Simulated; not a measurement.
# CH2Si (triplet): PBE, r2SCAN, PBE0, B3LYP, wB97M-V, HSE06 over vertical spin and charge gaps, cc-pVTZ

Aim: run CH2Si (triplet) with these functionals over vertical spin and charge gaps, and hold them against the top wave-function level at the same points.

Method: cc-pVTZ, all electrons in the functionals; program: unnamed code, Gaussian basis.

The runs, in order: PBE, r2SCAN, PBE0, B3LYP, wB97M-V, HSE06, at charge 0, triplet; charge 0, singlet; charge 0, quintet; charge 1, doublet; charge 1, quartet (not every functional at every point).

4 further runs of the same task are left out: 4 set aside as unsound or not needed.

**1. What is computed**

The geometry is a PBE0/def2-TZVP stationary point (not a proven minimum).

4 atoms, charge 0, spin multiplicity 3.

Atoms are counted from 1 here; the program's logs count them from 0.

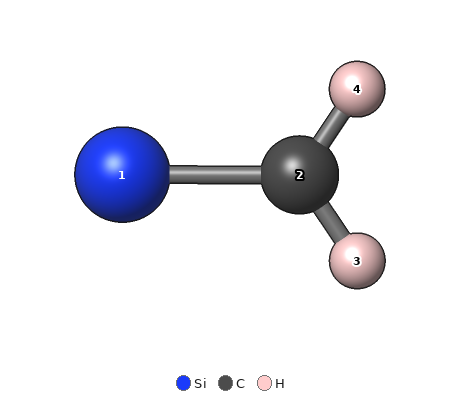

The structure; silicon blue, carbon dark grey, hydrogen pink; atoms are numbered from 1 in the order of the file.

No dispersion term is added; wB97M-V holds VV10 nonlocal correlation. B3LYP takes the VWN-RPA correlation. HSE06 is the plane-wave form.

The geometry shown and the zero of energy belong to the point charge 0, triplet. The yardstick, UCCSDT(Q), and other wave-function levels (R restricted, U unrestricted, valence and pair active spaces) come from earlier runs.

**2. PBE, charge 0, triplet**

in.yaml reads:

```yaml
crystal:
  periodic: [false, false, false]
  atoms:
    - {symbol: Si, position_ang: [0.000000, 0.000000, 0.650177]}
    - {symbol: C, position_ang: [0.000000, 0.000000, -1.214577]}
    - {symbol: H, position_ang: [0.000000, -0.906814, -1.821841]}
    - {symbol: H, position_ang: [0.000000, 0.906814, -1.821841]}
basis:
  gaussian: {orbitals: cc-pVTZ}
magnetization: {spin_polarized: true, initial_magnetization: 2}
hamiltonian: {xc: {name: PBE}}
output: {orbitals: {seedname: orbitals}}
```

Command:

```
$ dft run in.yaml --threads 2 --pin off --events-out ev --progress --plain --max-ram 24576MiB --backend cuda --devices 0, --max-vram 18GiB
```

The log of the run, shortened:

```text
Functional definition: PBE
  name "PBE"
  cite "Perdew, Burke & Ernzerhof, Phys. Rev. Lett. 77, 3865 (1996) doi:10.1103/PhysRevLett.77.3865"
  parent pbe
[...]
559 factors; their error is unknown
[...]
mean field -8938.21284895 eV, -328.4732636608 hartree, gradient 2.7e-5 eV, S^2 2.008791; 10 other end points of the search recorded, 0 dependent functions left out
reference -8938.21287752 eV, -328.4732647104 hartree; 12, 10 occupied and 80, 82 virtual orbitals, 559 factors
Total energy: -8938.21287752 eV, -328.4732647104 hartree
```

It took 24 s on 1 × H100 (card shared with other runs) with 2 threads of AMD EPYC 7R13, shared host; peak host memory 0.77 GiB.

From the report: ⟨S²⟩ of the determinant 2.009 (pure triplet: 2.00).

**3. PBE, charge 0, singlet**

in.yaml: that of step 2 with these lines changed.

```diff
@@ -9,3 +9,3 @@
   gaussian: {orbitals: cc-pVTZ}
-magnetization: {spin_polarized: true, initial_magnetization: 2}
+magnetization: {spin_polarized: true, initial_magnetization: 0}
 hamiltonian: {xc: {name: PBE}}
```

Command:

```
$ dft run in.yaml --threads 1 --pin off --events-out ev --progress --plain --max-ram 4096MiB --backend cpu
```

The log of the run, shortened:

```text
Functional definition: PBE
  name "PBE"
  cite "Perdew, Burke & Ernzerhof, Phys. Rev. Lett. 77, 3865 (1996) doi:10.1103/PhysRevLett.77.3865"
  parent pbe
[...]
559 factors; their error is unknown
[...]
mean field -8939.52920792 eV, -328.5216389606 hartree, gradient 5.4e-5 eV, S^2 0.000000; 6 other end points of the search recorded, 0 dependent functions left out
reference -8939.52923334 eV, -328.5216398946 hartree; 11, 11 occupied and 81, 81 virtual orbitals, 559 factors
Total energy: -8939.52923334 eV, -328.5216398946 hartree
```

Run time: 2.7 s. Hardware: 1 thread of AMD EPYC 7R13, shared host.

From the report: ⟨S²⟩ of the determinant 0.000 (pure singlet: 0.00).

From charge 0, triplet: -1.316 eV.

**4. PBE, charge 0, quintet**

in.yaml: that of step 3 with these lines changed.

```diff
@@ -9,3 +9,3 @@
   gaussian: {orbitals: cc-pVTZ}
-magnetization: {spin_polarized: true, initial_magnetization: 0}
+magnetization: {spin_polarized: true, initial_magnetization: 4}
 hamiltonian: {xc: {name: PBE}}
```

Command:

```
$ dft run in.yaml --threads 2 --pin off --events-out ev --progress --plain --max-ram 24576MiB --backend cuda --devices 0, --max-vram 18GiB
```

The log of the run, shortened:

```text
Functional definition: PBE
  name "PBE"
  cite "Perdew, Burke & Ernzerhof, Phys. Rev. Lett. 77, 3865 (1996) doi:10.1103/PhysRevLett.77.3865"
  parent pbe
[...]
559 factors; their error is unknown
[...]
mean field -8935.51317350 eV, -328.3740524177 hartree, gradient 2.7e-5 eV, S^2 6.003761; 0 other end points of the search recorded, 0 dependent functions left out
reference -8935.51320416 eV, -328.3740535446 hartree; 13, 9 occupied and 79, 83 virtual orbitals, 559 factors
Total energy: -8935.51320416 eV, -328.3740535446 hartree
```

Run time: 7.5 s. Hardware: 1 × H100 (card shared with other runs) with 2 threads of AMD EPYC 7R13, shared host; peak host memory 0.76 GiB.

From the report: ⟨S²⟩ of the determinant 6.004 (pure quintet: 6.00).

From charge 0, triplet: +2.700 eV.

**5. PBE, charge 1, doublet**

in.yaml: that of step 4 with these lines changed.

```diff
@@ -9,3 +9,4 @@
   gaussian: {orbitals: cc-pVTZ}
-magnetization: {spin_polarized: true, initial_magnetization: 4}
+total_charge: 1
+magnetization: {spin_polarized: true, initial_magnetization: 1}
 hamiltonian: {xc: {name: PBE}}
```

Same command.

The log of the run, shortened:

```text
Functional definition: PBE
  name "PBE"
  cite "Perdew, Burke & Ernzerhof, Phys. Rev. Lett. 77, 3865 (1996) doi:10.1103/PhysRevLett.77.3865"
  parent pbe
[...]
559 factors; their error is unknown
[...]
mean field -8931.05296596 eV, -328.2101428139 hartree, gradient 2.3e-5 eV, S^2 0.753565; 3 other end points of the search recorded, 0 dependent functions left out
reference -8931.05299620 eV, -328.2101439254 hartree; 11, 10 occupied and 81, 82 virtual orbitals, 559 factors
Total energy: -8931.05299620 eV, -328.2101439254 hartree
```

It took 3.9 s on 1 × H100 (card shared with other runs) with 2 threads of AMD EPYC 7R13, shared host; peak host memory 0.76 GiB.

From the report: ⟨S²⟩ of the determinant 0.754 (pure doublet: 0.75).

From charge 0, triplet: +7.160 eV.

**6. PBE, charge 1, quartet**

in.yaml: that of step 5 with these lines changed.

```diff
@@ -10,3 +10,3 @@
 total_charge: 1
-magnetization: {spin_polarized: true, initial_magnetization: 1}
+magnetization: {spin_polarized: true, initial_magnetization: 3}
 hamiltonian: {xc: {name: PBE}}
```

Same command.

The log of the run, shortened:

```text
Functional definition: PBE
  name "PBE"
  cite "Perdew, Burke & Ernzerhof, Phys. Rev. Lett. 77, 3865 (1996) doi:10.1103/PhysRevLett.77.3865"
  parent pbe
[...]
559 factors; their error is unknown
[...]
mean field -8928.63449147 eV, -328.1212655159 hartree, gradient 5.2e-6 eV, S^2 3.752727; 3 other end points of the search recorded, 0 dependent functions left out
reference -8928.63452509 eV, -328.1212667512 hartree; 12, 9 occupied and 80, 83 virtual orbitals, 559 factors
Total energy: -8928.63452509 eV, -328.1212667512 hartree
```

Run time: 7.5 s. Hardware: 1 × H100 (card shared with other runs) with 2 threads of AMD EPYC 7R13, shared host; peak host memory 0.77 GiB.

From the report: ⟨S²⟩ of the determinant 3.753 (pure quartet: 3.75).

From charge 0, triplet: +9.578 eV.

**7. r2SCAN, charge 0, triplet**

in.yaml: that of step 6 with these lines changed.

```diff
@@ -9,5 +9,4 @@
   gaussian: {orbitals: cc-pVTZ}
-total_charge: 1
-magnetization: {spin_polarized: true, initial_magnetization: 3}
-hamiltonian: {xc: {name: PBE}}
-output: {orbitals: {seedname: orbitals}}
+magnetization: {spin_polarized: true, initial_magnetization: 2}
+hamiltonian: {xc: {name: r2SCAN}}
+output: {forces: true}
```

Same command.

The log of the run:

```text
Functional definition: r2SCAN
  name "r2SCAN"
  cite "Furness, Kaplan, Ning, Perdew & Sun, J. Phys. Chem. Lett. 11, 8208 (2020) doi:10.1021/acs.jpclett.0c02405"
  cite "Furness, Kaplan, Ning, Perdew & Sun, J. Phys. Chem. Lett. 11, 9248 (2020) doi:10.1021/acs.jpclett.0c03077"
  parent r2scan
  parameter k0 = 0.174
  parameter k1 = 0.065
  parameter a1 = 4.9479
  exchange = r2scan_x(k0 = k0, k1 = k1, a1 = a1)
  correlation = r2scan_c
559 factors; their error is unknown
mean field evaluation 1: about -8928.7115 eV, gradient 4.7e1 eV
mean field evaluation 2: about -8851.3122 eV, gradient 9.3e1 eV
mean field evaluation 4: about -8938.9939 eV, gradient 1.8e1 eV
mean field evaluation 8: about -8942.4226 eV, gradient 1.4e-1 eV
mean field evaluation 16: about -8942.3971 eV, gradient 3.2e-4 eV
mean field evaluation 32: about -8941.3915 eV, gradient 1.6e-5 eV
mean field evaluation 64: about -8940.4017 eV, gradient 9.3e0 eV
mean field -8942.39711767 eV, -328.6270327000 hartree, gradient 2.8e-5 eV, S^2 2.017301; 8 other end points of the search recorded, 0 dependent functions left out
the calculation of the forces begins
reference -8942.39712794 eV, -328.6270330775 hartree; 12, 10 occupied and 80, 82 virtual orbitals, 559 factors
Total energy: -8942.39712794 eV, -328.6270330775 hartree
Atom 0 at     0.000000     0.000000     0.650177 Å, force     0.000000     0.000000     0.147693 eV/Å
Atom 1 at     0.000000     0.000000    -1.214577 Å, force    -0.000000    -0.000000    -0.132925 eV/Å
Atom 2 at     0.000000    -0.906814    -1.821841 Å, force     0.000000     0.017674    -0.007384 eV/Å
Atom 3 at     0.000000     0.906814    -1.821841 Å, force     0.000000    -0.017674    -0.007384 eV/Å
Dipole moment:     0.000000    -0.000000    -0.370513 e Å
```

It took 22 s on 1 × H100 (card shared with other runs) with 2 threads of AMD EPYC 7R13, shared host; peak host memory 0.78 GiB.

From the report: ⟨S²⟩ of the determinant 2.017 (pure triplet: 2.00).

**8. r2SCAN, charge 0, singlet**

in.yaml: that of step 7 with these lines changed.

```diff
@@ -9,3 +9,3 @@
   gaussian: {orbitals: cc-pVTZ}
-magnetization: {spin_polarized: true, initial_magnetization: 2}
+magnetization: {spin_polarized: true, initial_magnetization: 0}
 hamiltonian: {xc: {name: r2SCAN}}
```

Command:

```
$ dft run in.yaml --threads 1 --pin off --events-out ev --progress --plain --max-ram 4096MiB --backend cpu
```

The log of the run, shortened:

```text
Functional definition: r2SCAN
  name "r2SCAN"
  cite "Furness, Kaplan, Ning, Perdew & Sun, J. Phys. Chem. Lett. 11, 8208 (2020) doi:10.1021/acs.jpclett.0c02405"
  cite "Furness, Kaplan, Ning, Perdew & Sun, J. Phys. Chem. Lett. 11, 9248 (2020) doi:10.1021/acs.jpclett.0c03077"
  parent r2scan
[...]
559 factors; their error is unknown
[...]
Total energy: -8943.47009627 eV, -328.6664639363 hartree
Atom 0 at     0.000000     0.000000     0.650177 Å, force     0.000000     0.000000    -3.496534 eV/Å
Atom 1 at     0.000000     0.000000    -1.214577 Å, force    -0.000000    -0.000000     3.185957 eV/Å
Atom 2 at     0.000000    -0.906814    -1.821841 Å, force     0.000000    -0.019918     0.155289 eV/Å
Atom 3 at     0.000000     0.906814    -1.821841 Å, force     0.000000     0.019918     0.155289 eV/Å
Dipole moment:     0.000000     0.000000     0.055737 e Å
```

Run time: 8.5 s. Hardware: 1 thread of AMD EPYC 7R13, shared host.

From the report: ⟨S²⟩ of the determinant 0.000 (pure singlet: 0.00).

From charge 0, triplet: -1.073 eV.

**9. r2SCAN, charge 0, quintet**

in.yaml: that of step 8 with these lines changed.

```diff
@@ -9,4 +9,3 @@
   gaussian: {orbitals: cc-pVTZ}
-magnetization: {spin_polarized: true, initial_magnetization: 0}
+magnetization: {spin_polarized: true, initial_magnetization: 4}
 hamiltonian: {xc: {name: r2SCAN}}
-output: {forces: true}
```

Command:

```
$ dft run in.yaml --threads 2 --pin off --events-out ev --progress --plain --max-ram 24576MiB --backend cuda --devices 0, --max-vram 18GiB
```

The log of the run, shortened:

```text
Functional definition: r2SCAN
  name "r2SCAN"
  cite "Furness, Kaplan, Ning, Perdew & Sun, J. Phys. Chem. Lett. 11, 8208 (2020) doi:10.1021/acs.jpclett.0c02405"
  cite "Furness, Kaplan, Ning, Perdew & Sun, J. Phys. Chem. Lett. 11, 9248 (2020) doi:10.1021/acs.jpclett.0c03077"
  parent r2scan
[...]
559 factors; their error is unknown
[...]
mean field -8939.98658054 eV, -328.5384470942 hartree, gradient 5.0e-5 eV, S^2 6.007268; 0 other end points of the search recorded, 0 dependent functions left out
reference -8939.98659087 eV, -328.5384474738 hartree; 13, 9 occupied and 79, 83 virtual orbitals, 559 factors
Total energy: -8939.98659087 eV, -328.5384474738 hartree
```

Wall time 9 s (1 × H100 (card shared with other runs) with 2 threads of AMD EPYC 7R13, shared host); peak host memory 0.78 GiB.

From the report: ⟨S²⟩ of the determinant 6.007 (pure quintet: 6.00).

From charge 0, triplet: +2.411 eV.

**10. r2SCAN, charge 1, doublet**

in.yaml: that of step 9 with these lines changed.

```diff
@@ -9,3 +9,4 @@
   gaussian: {orbitals: cc-pVTZ}
-magnetization: {spin_polarized: true, initial_magnetization: 4}
+total_charge: 1
+magnetization: {spin_polarized: true, initial_magnetization: 1}
 hamiltonian: {xc: {name: r2SCAN}}
```

Same command.

The log of the run, shortened:

```text
Functional definition: r2SCAN
  name "r2SCAN"
  cite "Furness, Kaplan, Ning, Perdew & Sun, J. Phys. Chem. Lett. 11, 8208 (2020) doi:10.1021/acs.jpclett.0c02405"
  cite "Furness, Kaplan, Ning, Perdew & Sun, J. Phys. Chem. Lett. 11, 9248 (2020) doi:10.1021/acs.jpclett.0c03077"
  parent r2scan
[...]
559 factors; their error is unknown
[...]
mean field -8935.10497901 eV, -328.3590515470 hartree, gradient 3.4e-5 eV, S^2 0.756647; 4 other end points of the search recorded, 0 dependent functions left out
reference -8935.10498928 eV, -328.3590519242 hartree; 11, 10 occupied and 81, 82 virtual orbitals, 559 factors
Total energy: -8935.10498928 eV, -328.3590519242 hartree
```

Wall time 8.5 s (1 × H100 (card shared with other runs) with 2 threads of AMD EPYC 7R13, shared host); peak host memory 0.78 GiB.

From the report: ⟨S²⟩ of the determinant 0.757 (pure doublet: 0.75).

From charge 0, triplet: +7.292 eV.

**11. r2SCAN, charge 1, quartet**

in.yaml: that of step 10 with these lines changed.

```diff
@@ -10,3 +10,3 @@
 total_charge: 1
-magnetization: {spin_polarized: true, initial_magnetization: 1}
+magnetization: {spin_polarized: true, initial_magnetization: 3}
 hamiltonian: {xc: {name: r2SCAN}}
```

Same command.

The log of the run, shortened:

```text
Functional definition: r2SCAN
  name "r2SCAN"
  cite "Furness, Kaplan, Ning, Perdew & Sun, J. Phys. Chem. Lett. 11, 8208 (2020) doi:10.1021/acs.jpclett.0c02405"
  cite "Furness, Kaplan, Ning, Perdew & Sun, J. Phys. Chem. Lett. 11, 9248 (2020) doi:10.1021/acs.jpclett.0c03077"
  parent r2scan
[...]
559 factors; their error is unknown
[...]
mean field -8932.88052188 eV, -328.2773042554 hartree, gradient 2.8e-5 eV, S^2 3.755543; 3 other end points of the search recorded, 0 dependent functions left out
reference -8932.88053287 eV, -328.2773046590 hartree; 12, 9 occupied and 80, 83 virtual orbitals, 559 factors
Total energy: -8932.88053287 eV, -328.2773046590 hartree
```

Wall time 12 s (1 × H100 (card shared with other runs) with 2 threads of AMD EPYC 7R13, shared host); peak host memory 0.78 GiB.

From the report: ⟨S²⟩ of the determinant 3.756 (pure quartet: 3.75).

From charge 0, triplet: +9.517 eV.

**12. PBE0, charge 0, triplet**

in.yaml: that of step 11 with these lines changed.

```diff
@@ -9,4 +9,4 @@
   gaussian: {orbitals: cc-pVTZ}
-total_charge: 1
-magnetization: {spin_polarized: true, initial_magnetization: 3}
-hamiltonian: {xc: {name: r2SCAN}}
+magnetization: {spin_polarized: true, initial_magnetization: 2}
+hamiltonian: {xc: {name: PBE0}}
+output: {forces: true, orbitals: {seedname: orbitals}}
```

Launched as before.

The log of the run, shortened:

```text
Functional definition: PBE0
  name "PBE0"
  cite "Adamo & Barone, J. Chem. Phys. 110, 6158 (1999) doi:10.1063/1.478522"
  cite "Perdew, Burke & Ernzerhof, Phys. Rev. Lett. 77, 3865 (1996) doi:10.1103/PhysRevLett.77.3865"
  parent pbe
[...]
577 factors; their error is unknown
[...]
mean field -8939.12944756 eV, -328.5069480383 hartree, gradient 1.6e-5 eV, S^2 2.012065; 4 other end points of the search recorded, 0 dependent functions left out
[...]
Total energy: -8939.12946867 eV, -328.5069488140 hartree
Atom 0 at     0.000000     0.000000     0.650177 Å, force     0.000000     0.000000     0.088753 eV/Å
Atom 1 at     0.000000     0.000000    -1.214577 Å, force     0.000000    -0.000000    -0.110673 eV/Å
Atom 2 at     0.000000    -0.906814    -1.821841 Å, force    -0.000000     0.015734     0.010960 eV/Å
Atom 3 at     0.000000     0.906814    -1.821841 Å, force    -0.000000    -0.015734     0.010960 eV/Å
Dipole moment:     0.000000     0.000000    -0.355787 e Å
```

Wall time 17 s (1 × H100 (card shared with other runs) with 2 threads of AMD EPYC 7R13, shared host); peak host memory 0.79 GiB.

From the report: ⟨S²⟩ of the determinant 2.012 (pure triplet: 2.00).

[end of part 1 of 3]
